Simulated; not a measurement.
# The (110) face of TiS (16-atom slab): surface electronic structure, part 3 of 3

Aim: the bands that angle-resolved photoemission would see on the (110) face of TiS (16-atom slab), and the vacuum level.

DFT, PBEsol, plane-wave PAW, default files, scalar-relativistic.

So far, work function, upper face (eV): step 3 (relaxation) 3.67.

## Step 4: Layer-resolved bands, DOS and potential (continued)

Sums over each group's atoms; left-over states aren't shared out by site. Site centres, by row:

| group | element | shell | occupied states | centre of occupied part (eV) | centre up to the window's top (eV) |
| --- | --- | --- | --- | --- | --- |
| layer 1 | Ti | 4s | 0.5607 | -7.518 | -5.829 |
| layer 1 | Ti | 3d | 2.978 | -2.679 | -1.249 |
| layer 1 | S | 3s | 1.729 | -12.79 | -12.66 |
| layer 1 | S | 3p | 4.575 | -4.073 | -3.92 |
| layer 2 | Ti | 4s | 0.5549 | -9.074 | -8.66 |
| layer 2 | Ti | 3d | 3.045 | -3.064 | -1.887 |
| layer 2 | S | 3s | 1.624 | -13.84 | -13.72 |
| layer 2 | S | 3p | 4.459 | -5.171 | -5.079 |
| layer 3 | Ti | 4s | 0.5671 | -8.985 | -8.737 |
| layer 3 | Ti | 3d | 3.104 | -3.073 | -2.107 |
| layer 3 | S | 3s | 1.627 | -13.68 | -13.57 |
| layer 3 | S | 3p | 4.418 | -5.05 | -4.951 |
| middle | Ti | 4s | 1.145 | -8.953 | -8.812 |
| middle | Ti | 3d | 6.183 | -3.11 | -2.007 |
| middle | S | 3s | 3.263 | -13.66 | -13.6 |
| middle | S | 3p | 8.899 | -4.99 | -4.919 |
| other layers | Ti | 4s | 1.683 | -8.526 | -7.611 |
| other layers | Ti | 3d | 9.127 | -2.941 | -1.706 |
| other layers | S | 3s | 4.979 | -13.42 | -13.3 |
| other layers | S | 3p | 13.45 | -4.758 | -4.638 |

Recipe: projected DOS times atomic cross section and asymmetry factor (linear light, 30° from the polarisation), occupied states only, Fermi edge at 20 K, a Lorentzian width of 0.2 eV growing by 0.03 eV per eV of binding energy, and a resolution of 0.35 eV. Each atom is damped by exp[−depth/(λ cos θ)], θ = 60° from the normal, λ from the universal curve. Curves are cut 10 eV under the photon energy, above any shell that the free atom's threshold puts out of reach, or at the lower edge of the window: 11.2 eV at 21.2 eV, 17.6 eV at 60 eV, 17.6 eV at 1486.7 eV, 17.6 eV at 2984.3 eV and 17.6 eV at 5414.7 eV. A star in tables and legends marks shells that hold the states left over by the projection (1.8 % of the filled ones), a stand-in for orbitals that the files don't project on. Matrix elements of the solid and inelastic losses aren't modelled, nor non-dipole terms, which matter above 3 keV.

How the area divides among the shells (%):

| shell | 21.2 eV | 60 eV | 1486.7 eV | 2984.3 eV | 5414.7 eV |
| --- | --- | --- | --- | --- | --- |
| Ti 4s | 0.3 | 0.7 | 4.5 | 6.5 | 8.0 |
| Ti 3d | 43.0 | 69.4 | 6.4 | 2.2 | 0.8 |
| S 3s | 0.0 | 10.5 | 57.9 | 72.6 | 80.4 |
| S 3p | 56.6 | 19.3 | 30.8 | 18.4 | 10.6 |

Regions along c: top from 15.9 to 22.5 Å, middle from 10.2 to 15.3 Å.

States with weight above 0.08 nearest the zero at Y of the zone, within the window kept, -7.9 to 1.3 eV (levels that the program groups as degenerate share a row):

| E (eV) | weight, total | weight, top | weight, middle |
| --- | --- | --- | --- |
| -1.72 | 2.00 | 0.36 | 1.01 |
| -1.47 | 2.00 | 0.21 | 1.33 |
| -1.22 | 2.00 | 0.63 | 0.53 |
| -0.94 | 2.00 | 0.78 | 0.35 |
| 0.35 | 2.00 | 0.90 | 0.14 |
| 0.62 | 2.00 | 0.61 | 0.59 |
| 0.76 | 2.00 | 0.13 | 1.61 |
| 0.89 | 2.00 | 0.79 | 0.30 |
| 1.01 | 2.00 | 0.43 | 0.75 |
| 1.26 | 2.00 | 0.47 | 0.80 |

States with weight above 0.08 nearest the zero at S of the zone, within the window kept, -7.9 to 1.3 eV (levels that the program groups as degenerate share a row):

| E (eV) | weight, total | weight, top | weight, middle |
| --- | --- | --- | --- |
| -3.93 | 2.00 | 0.48 | 0.90 |
| -3.62 | 2.00 | 0.81 | 0.25 |
| -3.12 | 2.00 | 0.77 | 0.33 |
| -0.99 | 2.00 | 0.72 | 0.41 |
| -0.84 | 2.00 | 0.14 | 1.40 |
| -0.74 | 2.00 | 0.20 | 1.31 |
| -0.37 | 2.00 | 0.89 | 0.17 |
| 0.09 | 2.00 | 0.95 | 0.06 |
| 1.00 | 2.00 | 0.46 | 0.88 |
| 1.19 | 2.00 | 0.66 | 0.48 |

The largest force component on a free atom is 0.006 eV/Å, so the atoms are at rest for these settings too. At the Fermi level the DOS is 9.76 states/eV a cell, and on the broadened curves Ti 3d holds 87 % of the total there.

## Step 5: Constant-energy maps

Analysers record intensity over the zone at fixed energy, so the same weights are taken on a square grid of wave vectors.

Input file input.yaml:

```yaml
crystal:
  lattice:
    - [3.21706211, 0.0, 0.0]
    - [0.0, 5.6589057906, 0.0]
    - [0.0, 0.0, 25.4350977353]
  atoms:
    - { symbol: Ti, position: [0.0, 0.2807936149, 0.7065681163] }
    - { symbol: S, position: [0.5, -0.0175511533, 0.7262439848] }
    - { symbol: Ti, position: [0.0, 0.8369607165, 0.6581760015] }
    - { symbol: S, position: [0.5, 0.5031106253, 0.6577172018] }
    - { symbol: Ti, position: [0.0, 0.3304210852, 0.5945699013] }
    - { symbol: S, position: [0.5, -0.0013900415, 0.5943857319] }
    - { symbol: Ti, position: [0.0, 0.833333333, 0.532112819] }
    - { symbol: S, position: [0.5, 0.5, 0.532112819] }
    - { symbol: Ti, position: [0.0, 0.333333333, 0.467887181] }
    - { symbol: S, position: [0.5, 0.0, 0.467887181] }
    - { symbol: Ti, position: [0.0, 0.8304210852, 0.4054300987] }
    - { symbol: S, position: [0.5, 0.4986099585, 0.4056142681] }
    - { symbol: Ti, position: [0.0, 0.3369607165, 0.3418239985] }
    - { symbol: S, position: [0.5, 0.0031106253, 0.3422827982] }
    - { symbol: Ti, position: [0.0, 0.7807936149, 0.2934318837] }
    - { symbol: S, position: [0.5, 0.4824488467, 0.2737560152] }
kpoints:
  mp_grid: { grid: [12, 8, 1] }
scf:
  occupations: { method: fermi_dirac, width: 0.05 }
  n_extra_bands: 15
hamiltonian:
  xc: pbesol
  pseudopotentials: { kind: paw }
output:
  forces: true
  write_potential: true
  volumetric_format: []
  eigenstates:
    kpoints:
      - [0.3799543, -0.0906785, 0.0]
      - [0.4419588, -0.0906785, 0.0]
      - [-0.4960366, -0.0906785, 0.0]
      - [-0.434032, -0.0906785, 0.0]
      - [-0.3720274, -0.0906785, 0.0]
      - [-0.3100229, -0.0906785, 0.0]
      # [... 113 more points ...]
      - [-0.0620046, 0.0, 0.0]
      - [0.0, 0.0, 0.0]
    e_range: [-3.0, 1.5]
    unfold:
      supercell_matrix: [[1, 0, 0], [0, 1, 0], [0, 0, 1]]
      layers:
        axis: 3
        edges: [0.133074, 0.373856, 0.400128, 0.599872, 0.626372, 0.883506]
```

On the command line:

```console
$ dft run input.yaml --threads 4 --pin off --max-ram 14336MiB --backend cpu --events-out ev --progress --plain --runs-dir out
```

Numbers of over 12 decimals in the logs are rounded to 6 here.

Output:

```text
[...]
Crystal: 16 atoms, lattice volume = 463.047 Å³
Basis set: ecut = 420 eV, 9085 PW (Γ), exchange–correlation on 48×80×360 points (8 copies of the dense FFT grid, shifted against one another)
Bands: 87, of which v1, the nominal top of the filled ones, is band 72 counted from 1 (71 counted from 0)
Symmetry: 4 space group operations
[...]
k-points: 35 of 96 (time reversal used)
[...]
SCF iter   1: F=—  HF=-26892.335575 eV  |F-HF|=—  |Δ(HF+E_count)|=         —  Δρ=9.09e-3  dr2=1.64e0  ethr=1.77e-3  ⟨swp⟩=8.6  Hψ=14759  notcnv=0
[...]
SCF iter  10: F=-26892.230634 eV  HF=-26892.230634 eV  |F-HF|=2.82e-8  |Δ(HF+E_count)|=   1.30e-7  Δρ=2.54e-6  dr2=7.51e-8  ethr=6.94e-11  ⟨swp⟩=20.0  Hψ=25286  notcnv=0
SCF 1 converged in 10 iterations: F = -26892.230634 eV  dr2 = 7.51e-8
[...]
SCF converged after 10 iterations
Free energy (F): -26892.230634 eV
[...]
Internal energy: -26892.157632 eV  (E = F + TS)
E sigma→0 (E₀):  -26892.194133 eV
Entropy (-TS):   -0.073002 eV (-4.563 meV/atom)
Fermi energy:    5.206510 eV
[...]
--- Forces (eV/Å), atoms counted from 1 ---
  atom   1  Ti    -0.00000000    -0.00072957     0.00149333
  atom   2  S     -0.00000000    -0.00062415     0.00579290
  atom   3  Ti     0.00000000     0.00029617    -0.00516963
  atom   4  S     -0.00000000     0.00327073     0.00420810
  atom   5  Ti    -0.00000000    -0.00031275    -0.00526242
  atom   6  S      0.00000000    -0.00375406    -0.00263278
  atom   7  Ti    -0.00000000    -0.05702833    -0.13492902
  atom   8  S     -0.00000000     0.05886351    -0.21085845
  atom   9  Ti    -0.00000000    -0.05702833     0.13492902
  atom  10  S     -0.00000000     0.05886351     0.21085845
  atom  11  Ti    -0.00000000    -0.00031275     0.00526242
  atom  12  S      0.00000000    -0.00375406     0.00263278
  atom  13  Ti     0.00000000     0.00029617     0.00516963
  atom  14  S     -0.00000000     0.00327073    -0.00420810
  atom  15  Ti    -0.00000000    -0.00072957    -0.00149333
  atom  16  S     -0.00000000    -0.00062415    -0.00579290
  max |Σ_I F_I| component: 3.69e-5 eV/Å
--- Band table (eV; the first three rows and the last of 35) ---
  k-point 0: bands = [... 68 lower, 4.6577, 4.6640, 4.9751, 5.0452, 5.2155, 5.2607, 5.5347, 5.6739, ... 11 higher]
  k-point 1: bands = [... 68 lower, 4.4662, 4.6435, 4.9695, 5.0895, 5.2805, 5.3220, 5.4522, 5.5945, ... 11 higher]
  k-point 2: bands = [... 68 lower, 4.0709, 4.5523, 4.6782, 4.9358, 5.3975, 5.4534, 5.4842, 5.5228, ... 11 higher]
  k-point 34: bands = [... 68 lower, 4.4639, 4.4639, 4.8343, 4.8343, 5.3008, 5.3008, 6.2114, 6.2114, ... 11 higher]
```

It took 4.8 min on 4 threads of Arm Neoverse V1, shared host; peak memory 2.8 GiB; 19 min of CPU time.

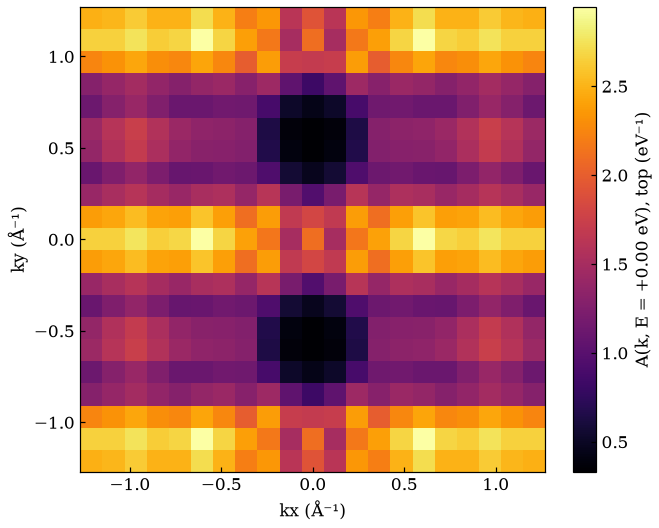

A(k, E = +0.00 eV), top over kx and ky. Zero: Fermi level; centre [0, 0, 0]; axes [1, 0, 0], [0, 1, 0].

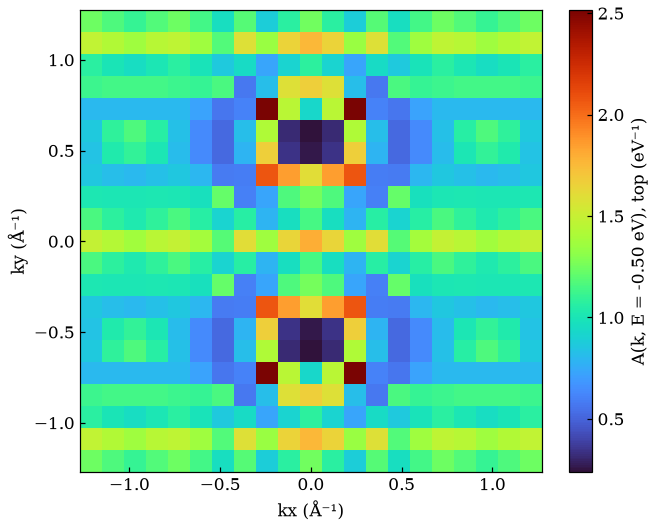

A(k, E = -0.50 eV), top over kx and ky. Zero: Fermi level; centre [0, 0, 0]; axes [1, 0, 0], [0, 1, 0].

Levels are drawn here with a half width of 0.08 eV, so heights of A(k,E) don't compare between steps with other widths.

In the map at +0.00 eV the intensity peaks 0.61 Å⁻¹ from the map's centre (the map runs past the first zone), and 91 % of the points pass 30 % of that peak; the grid step of 0.12 Å⁻¹ is coarse against sharp contours.

## Step 6: Summary of results

```json
{
 "work function": "3.66 eV",
 "Ti 3d centre of the filled part above −10 eV, from the plotted curve, middle": "-2.52 eV",
 "Ti 3d centre of the filled part above −10 eV, from the plotted curve, layer 1": "-2.17 eV",
 "Ti 3d centre of the filled part above −10 eV, from the plotted curve, layer 3": "-2.49 eV"
}
```

The Fermi level of the (110) face of TiS (16-atom slab) lies 3.66 eV below the vacuum. Only the strongest levels a point were stored, too few to count surface states. At 21.2 eV the valence spectrum has its highest listed peaks within 10.8 eV at 0.8 eV (Ti 3d), 3.9 eV (S 3p) and 6.3 eV (S 3p). At 1486.7 eV the valence spectrum has its highest listed peaks within 13 eV at 0.8 eV (Ti 3d), 3.9 eV (S 3p), 5.6 eV (S 3p) and 6.4 eV (S 3p), and the deeper S 3s line at 13.9 eV is higher still. The shell named is the one with most of the intensity, cross sections included, not always the one with most states there. In the main run, from 1486.7 eV towards hard X-rays the S 3s share grows by 22 points, as its cross section falls more slowly with photon energy than those of the shells it gains on. The run has no spin polarisation and ends without a clear gap; magnetic or distorted states weren't searched for. The structure comes from a computed Materials Project entry, not from a measurement. The slab's own atoms span 11.5 Å, so bulk bands appear as a few quantum-well levels, and states of the two faces can mix.

[Logs are printed without paths, hosts, clocks, repeated set-up lines and the standing remarks that a program may print on its own settings, such as how far it seeks lower states.]

[Hosts, paths, dates, database ids (printed as entryN), source tags and the programs' standing remarks are cut or masked in the printed files.]

[Maps of the electrostatic potential energy from the program leave out the sawtooth potential of an applied field or a dipole correction, so their vacuum need not be flat; work functions include it.]
